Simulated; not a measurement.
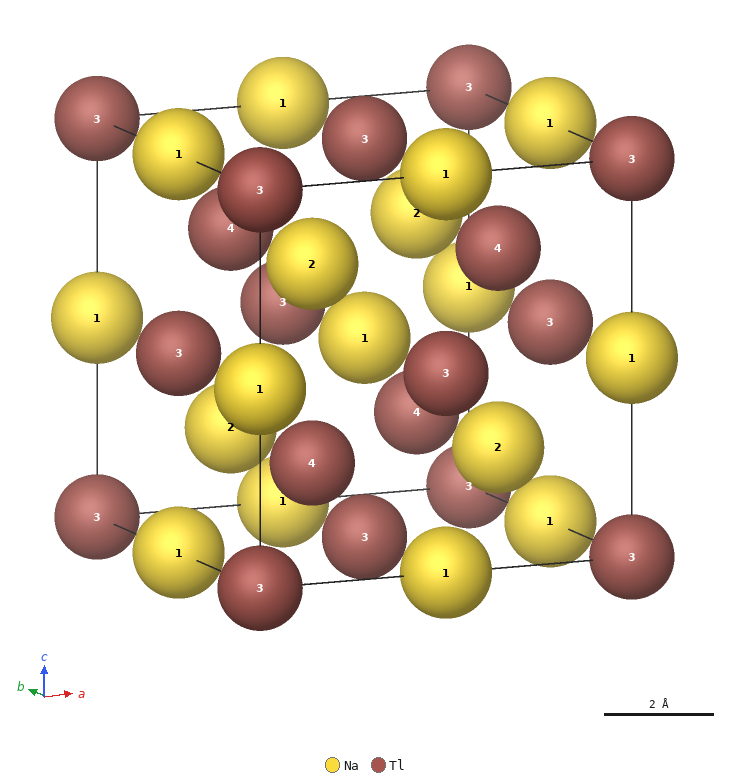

Fig. 1: The structure as given in the input (spheres-only view of the cell 4 times as large as that of the calculation, set on its symmetry axes, seen slightly off an axis; atoms are numbered from 1 in the order of the input). An atom can appear more than once, as a periodic image.

NaTl: single-point calculation

The run: single-point calculation of NaTl (4 atoms in the cell). Method and program: DFT PBEsol, scalar-relativistic, plane waves, PAW, no spin polarisation.

The structure derives from an entry of the Crystallography Open Database. Figures and captions count atoms from 1; the log counts them from 0 in places.

## The input
```yaml
crystal:
  lattice:
    - [0.0, 3.7353, 3.7353]
    - [3.7353, 0.0, 3.7353]
    - [3.7353, 3.7353, 0.0]
  atoms:
    - { symbol: Na, position: [0.5, 0.5, 0.5] }
    - { symbol: Na, position: [0.75, 0.75, 0.75] }
    - { symbol: Tl, position: [0.0, 0.0, 0.0] }
    - { symbol: Tl, position: [0.25, 0.25, 0.25] }
basis:
  ecutwfc: 420
kpoints:
  mp_grid: { grid: [4, 4, 4] }
hamiltonian:
  xc: pbesol
scf:
  occupations: { method: gaussian, width: 0.1 }
output:
  forces: true
  stress: true
  eigenvalues: true
```

Hardware: 1 thread of Arm Neoverse V1, 24 GiB of memory available, shared host.

Launched with:
```bash
dft run input.yaml --threads 1 --pin off --max-ram 2560MiB --backend cpu --events-out ev --progress --plain --runs-dir out
```

## The program's output
```
Engine: dft, aarch64-unknown-linux-gnu
Pseudopotentials: kind: paw
Pseudopotential: Na, paw, valence charge 9, recommended cutoff 420 eV (normal), Na.paw
Pseudopotential: Tl, paw, valence charge 13, recommended cutoff 420 eV (normal), Tl.paw
Functional definition: PBEsol
  exchange = pbesol_x
  correlation = pbesol_c
Crystal: 4 atoms, lattice volume = 104.233 Å³
Basis set: ecut = 420 eV, 2085 PW (Γ), exchange–correlation on 72×72×72 points (8 copies of the dense FFT grid, shifted against one another)
Bands: 27, of which v1, the nominal top of the filled ones, is band 22 counted from 1 (21 counted from 0)
Symmetry: 48 space group operations
Space group: Fd-3m (ITA 227), of the structure as read, at distance tolerance 4.7e-5 Å
k-points: 8 of 64
Non-local potential: Na, projectors of the file, l = 0: 3, l = 1: 2, l = 2: 1
Non-local potential: Tl, projectors of the file, l = 0: 2, l = 1: 2, l = 2: 2, l = 3: 1
PAW form: soft (Blöchl's): semilocal exchange-correlation on the pseudo side does not see the compensation charge
PAW frozen core: Na, regenerated for the run's functional, and the local potential with it (the file was generated under x = pbe(κ = 0.804, μ = 0.2195149727645171), c = pbe(β = 0.06672455060314922))
PAW frozen core: Tl, regenerated for the run's functional, and the local potential with it (the file was generated under x = pbe(κ = 0.804, μ = 0.2195149727645171), c = pbe(β = 0.06672455060314922))
PAW one-centre angular grid: Na, 110 points (default); XC on 64 Gauss nodes
PAW one-centre angular grid: Tl, 590 points (default); XC on 64 Gauss nodes
Initial density: superposition of atomic densities (neutral atoms: chi_scale 0, normalization atom), corrected by the library's trained network
Initial wavefunctions: pseudopotential atomic-orbital guess
Functional: x = pbesol(κ = 0.804, μ = 0.12345679012345678), c = pbesol(β = 0.046)
SCF iter   1: F=—  HF=-25543.462429 eV  |F-HF|=—  |Δ(HF+E_count)|=         —  Δρ=2.57e-3  dr2=4.20e-3  ethr=1.77e-3  ⟨swp⟩=5.6  Hψ=850  notcnv=0
preconditioner: auto → none  [insulator: Δε(μ)=0.198 eV  Ē_g=12.247 eV  σ=0.100 eV  W_gap=0.81  n_scr=14 (ndim 8)  ℏωp=19.2 eV  f_vac=0.000  D(μ)=1.43/eV (n_scr^D=8)  ε∞_Penn≈3.5]
SCF iter   2: F=—  HF=-25543.456502 eV  |F-HF|=—  |Δ(HF+E_count)|=   5.93e-3  Δρ=3.60e-4  dr2=8.53e-5  ethr=9.53e-6  ⟨swp⟩=2.0  Hψ=444  notcnv=0
SCF iter   3: F=—  HF=-25543.456525 eV  |F-HF|=—  |Δ(HF+E_count)|=   2.37e-5  Δρ=1.28e-4  dr2=1.07e-5  ethr=1.94e-7  ⟨swp⟩=2.0  Hψ=389  notcnv=0
SCF iter   4: F=—  HF=-25543.456538 eV  |F-HF|=—  |Δ(HF+E_count)|=   1.24e-5  Δρ=5.78e-5  dr2=1.81e-6  ethr=2.43e-8  ⟨swp⟩=2.5  Hψ=317  notcnv=0
iter 5 did not close the SCF: its close was put off for the readings that it lacked (scf_convergence_deferred on its scf_iter line)
SCF iter   5: F=-25543.456542 eV  HF=-25543.456542 eV  |F-HF|=1.35e-10  |Δ(HF+E_count)|=   4.10e-6  Δρ=2.85e-6  dr2=4.90e-9  ethr=4.12e-9  ⟨swp⟩=3.0  Hψ=381  notcnv=0
SCF iter   6: F=-25543.456542 eV  HF=-25543.456542 eV  |F-HF|=9.46e-11  |Δ(HF+E_count)|=  5.71e-10  Δρ=7.44e-7  dr2=2.89e-10  ethr=1.11e-11  ⟨swp⟩=3.4  Hψ=709  notcnv=0
SCF 1 converged in 6 iterations: F = -25543.456542 eV  dr2 = 2.89e-10
  greatest PAW one-centre occupation: 0.999 electrons in one spin orbital (limit 2), on the Na atom at site 1 (counted from 0), in its partial waves of l = 0
SCF converged after 6 iterations
Free energy (F): -25543.456542 eV
Harris-Foulkes:  -25543.456542 eV  (|F-HF|=9.46e-11)
Internal energy: -25543.449531 eV  (E = F + TS)
E sigma→0 (E₀):  -25543.453036 eV
Entropy (-TS):   -0.007011 eV (-1.753 meV/atom)
Fermi energy:    7.518219 eV
--- Per-component energies (eV) ---
  E_band       = -438.352302
  E_kinetic    = 910.762133
  E_local      = -4387.557172  (includes V_loc(G=0)·N_el)
  E_nonlocal   = 869.234834
  E_hartree    = 1590.340974
  E_xc         = -534.165951
  E_vxc        = -383.825852  (∫ρ·V_xc dr)
  E_paw        = -20543.262810  (= ΣΔE_a)
  E_vpaw       = -627.648030  (= ΣTr[D̂ρ^β])
  E_aug_tail   = 0.000038  (compensation charges beyond the density's cutoff)
  E_ewald      = -3448.987494
  E_core_change = 0.185918  (= ΣΔE_core)
  E_smearing   = -0.007011  (= −TS)
  E_closure    = 0.000000  (closes the sum)
  Σ components = -25543.456542   (vs F -25543.456542, Δ=0.00e0)
--- Forces (eV/Å), atoms counted from 1 ---
  atom   1  Na     0.00000000     0.00000000     0.00000000
  atom   2  Na     0.00000000    -0.00000000    -0.00000000
  atom   3  Tl     0.00000000     0.00000000    -0.00000000
  atom   4  Tl     0.00000000    -0.00000000     0.00000000
  max |Σ_I F_I| component: 2.11e-17 eV/Å
--- Stress (GPa, compression-positive) ---
        0.505263      -0.000000      -0.000000
        0.000000       0.505263       0.000000
        0.000000       0.000000       0.505263
  P = ⅓ Tr σ = 0.5053 GPa (5.053 kbar)
--- Band table (eV; the first three rows and the last of 8) ---
  k-point 0: bands = ["-45.1765", "-45.1674", "-17.2825", "-17.2825", "-17.2825", "-17.2429", "-17.2429", "-17.2429", "-4.2080", "-4.2080", "-4.2080", "-4.1748", "-4.1748", "-3.8113", "-3.8113", "-3.8113", "-3.7500", "-3.7500", "-1.3395", "4.8029", "8.4422", "8.4422", "8.4422", "9.2859", "9.2859", "9.2859", "9.7957"]
  k-point 1: bands = ["-45.1755", "-45.1683", "-17.2850", "-17.2850", "-17.2827", "-17.2436", "-17.2404", "-17.2404", "-4.2438", "-4.2438", "-4.2061", "-4.1190", "-4.1190", "-3.8403", "-3.8390", "-3.8390", "-3.7292", "-3.7292", "-0.8645", "3.4791", "6.8632", "7.6425", "7.6425", "10.0215", "10.0215", "10.4660", "11.5482"]
  k-point 2: bands = ["-45.1742", "-45.1696", "-17.2873", "-17.2873", "-17.2831", "-17.2440", "-17.2383", "-17.2383", "-4.2501", "-4.2501", "-4.2034", "-4.1019", "-4.1019", "-3.8707", "-3.8420", "-3.8420", "-3.7238", "-3.7238", "-0.0365", "1.9694", "6.3317", "7.2479", "7.2479", "9.8757", "9.8757", "10.8380", "13.4371"]
  k-point 7: bands = ["-45.1719", "-45.1719", "-17.2924", "-17.2924", "-17.2632", "-17.2632", "-17.2338", "-17.2338", "-4.2955", "-4.2955", "-4.0849", "-4.0849", "-3.9798", "-3.9798", "-3.9212", "-3.9212", "-3.6721", "-3.6721", "1.0704", "1.0704", "5.2772", "5.2772", "9.5491", "9.5491", "10.5843", "10.5843", "14.5629"]
```

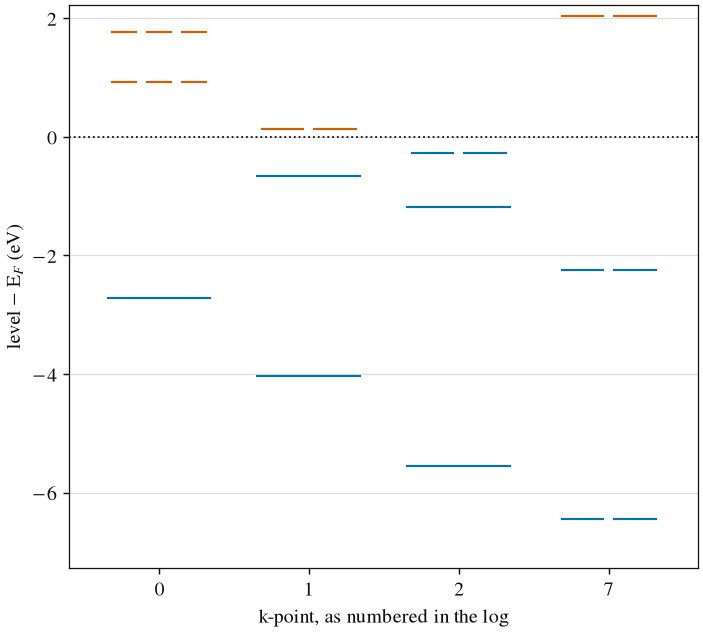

Fig. 2: Kohn–Sham levels near the Fermi level (dotted) at the few k-points that the log prints; levels within 0.02 eV of each other stand side by side. The system is metallic on the full mesh.

## Results in brief

```csv
quantity,value
outcome,converged
space group (tolerance 0.01 Å),Fd-3m (227)
electrons treated,44
free energy,−25543.4565 eV
Fermi energy,7.518 eV
gap on the k-point mesh,none (metallic)
pressure,0.51 GPa
largest force (length of the vector),under 0.001 eV/Å
wall time,1.7 s
peak memory,0.3 GiB
```

## Remarks

Spin–orbit coupling is left out, which matters for Tl.
